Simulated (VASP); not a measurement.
# Where the states of CdSe lie

Cadmoselite (CdSe) in the hexagonal space group P6₃mc, a = 4.250 Å and c = 6.942 Å. An LDA calculation by VASP (9 × 9 × 5 k-points). The cell was relaxed with LDA. Zero is the top of the valence band.

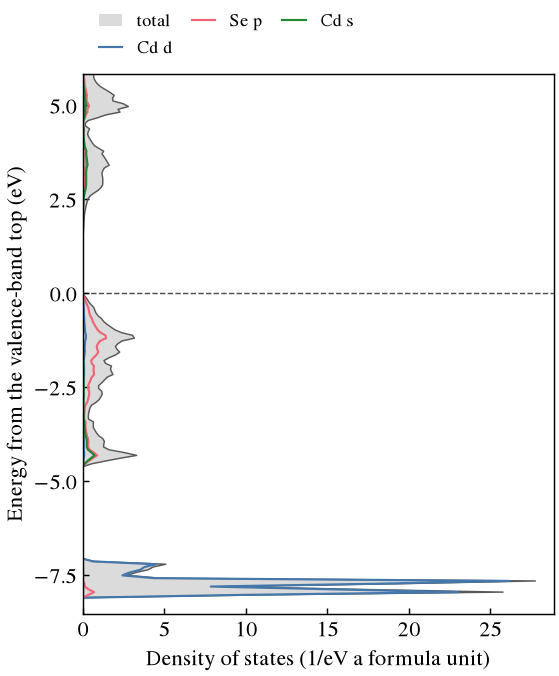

A gap of 0.49 eV parts the filled from the empty states on this mesh. From about −4.5 eV up to zero the filled states follow one another without a break and hold 6 electrons a formula unit; taken together they are mainly Se p (about 40 %). Below them, between −8.0 and −7.1 eV, lie states for 10 electrons: almost all Cd d. LDA puts such filled d levels too high, by one to three eV. The run's other 2 electrons a formula unit lie deeper. Gaps from LDA tend to fall short of measured ones. Just above the gap the states are so sparse that the curve seems empty up to about 2.3 eV. The curves by orbital and the shares of the total count only what lies inside spheres round the atoms; the rest lies between them. The run leaves out spin–orbit coupling, which splits some of these states by up to a few tenths of an eV.

Run time: 8.2 s on 4 MPI ranks of Intel Xeon 6975P-C (Granite Rapids), shared host (VASP, SCF and DOS, LDA, CdSe, 4 atoms, k-mesh 9×9×5, cutoff 400 eV).
